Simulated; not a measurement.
## Single-point calculation of SiH4Se

- system: SiH4Se
- method: RKS BLYP-D4/def2-TZVPP

The geometry comes from this level: PBE0-D4/def2-TZVP.

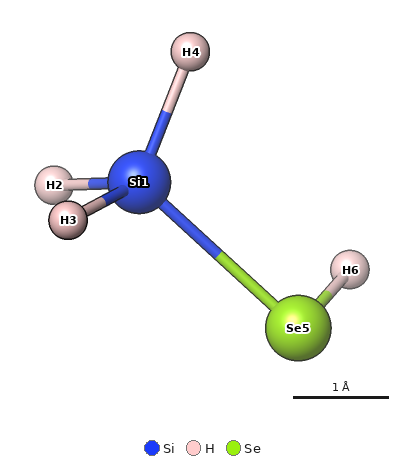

Figure 1. The input geometry (ball-and-stick view, seen at a tilt; atoms are numbered from 1 in the order of the input).

## The input
```yaml
crystal:
  periodic: [false, false, false]
  atoms:
    - {symbol: Si, position_ang: [-0.527012, -0.881488, -0.761175]}
    - {symbol: H, position_ang: [-1.079586, -1.452866, -2.014556]}
    - {symbol: H, position_ang: [-0.069529, -1.971364, 0.134154]}
    - {symbol: H, position_ang: [-1.579282, -0.079871, -0.088162]}
    - {symbol: Se, position_ang: [1.340346, 0.361744, -1.162848]}
    - {symbol: H, position_ang: [0.621319, 1.310468, -2.023958]}
basis:
  gaussian: {orbitals: def2-TZVPP}
hamiltonian: {xc: {name: BLYP}, dispersion: d4}
```

Command:
```bash
dft run in.yaml --threads 4 --pin off --events-out ev --progress --plain --max-ram 9574MiB
```

## Log
```
Functional definition: BLYP
  name "BLYP"
  cite "Becke, Phys. Rev. A 38, 3098 (1988) doi:10.1103/PhysRevA.38.3098"
  cite "Lee, Yang & Parr, Phys. Rev. B 37, 785 (1988) doi:10.1103/PhysRevB.37.785"
  parameter beta = 0.0042
  parameter a = 0.04918
  parameter b = 0.132
  parameter c = 0.2533
  parameter d = 0.349
  exchange = b88_x(beta = beta)
  correlation = lyp_c(a = a, b = b, c = c, d = d)
911 factors; their error is unknown
mean field evaluation 1: about -73292.6765 eV, gradient 2.0e1 eV
mean field evaluation 2: about -73293.2422 eV, gradient 1.4e1 eV
mean field evaluation 4: about -73293.8795 eV, gradient 9.4e-1 eV
mean field evaluation 8: about -73293.8345 eV, gradient 1.8e-2 eV
mean field -73293.83452443 eV, -2693.4987384275 hartree, gradient 8.8e-6 eV, S^2 0.000000; 0 other end points of the search recorded, 0 dependent functions left out
reference -73293.83483475 eV, -2693.4987498314 hartree; 26, 26 occupied and 120, 120 virtual orbitals, 911 factors
Total energy: -73294.06205510 eV, -2693.5071000254 hartree
```

## Summary

| quantity | value |
| --- | --- |
| outcome | converged |
| total energy | −73294.0621 eV |
| mean-field energy | −73293.8348 eV |
| dispersion energy | −0.2272 eV |
| SCF solution under orbital rotations | stable |
| hardware | 4 threads of Arm Neoverse V1, 23 GiB of memory available, shared host |
| wall time | 0.8 s (CPU time 2.8 s) |
| peak memory | 0.47 GiB |
